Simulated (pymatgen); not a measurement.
# X-ray and neutron powder patterns of EuMn₂P₂

EuMn₂P₂, trigonal, space group P3̄m1 (No. 164); a = 4.143 Å and c = 7.034 Å. Both patterns were computed from this one structure by kinematic theory, for Cu Kα₁ radiation (1.5406 Å) and neutrons of 2.52 Å (nuclear scattering alone). The axis d doesn’t depend on the wavelength, so lines of the same planes stand at the same place.

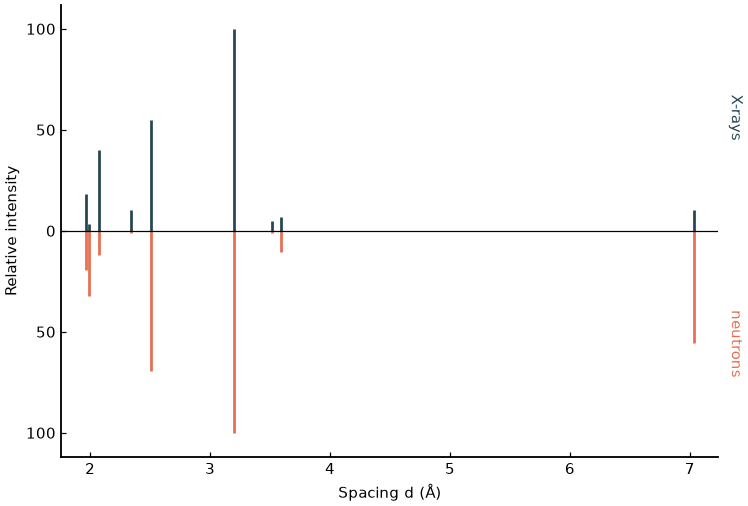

(101), at d = 3.196 Å, is the strongest line with both in the range shown. (001) goes from 10 % with X-rays to 55 % with neutrons. (110) goes from 40 % with X-rays to 12 % with neutrons. X-rays scatter from electrons, so Eu with 63 of them outweighs P with 15, and the atoms' scattering falls off towards small d. Neutrons scatter from nuclei, without such a fall-off, and with scattering lengths that have nothing to do with the number of electrons: 7.2 fm for Eu, −3.7 fm for Mn and 5.1 fm for P. The negative sign of Mn means a phase opposite to that of the other nuclei. The X-ray pattern was computed with the atoms at rest, the neutron pattern with B factors of 0.3 to 0.5 Å². Both patterns are scaled to their strongest line in the range shown; lines under about 0.5 % are missing.

Wall times of the underlying runs (pymatgen, EuMn2P2), all on 1 thread of Arm Neoverse V2, shared host:

| run | wall time |
| --- | --- |
| X-ray powder pattern | 1.2 s |
| neutron powder pattern | 1.2 s |
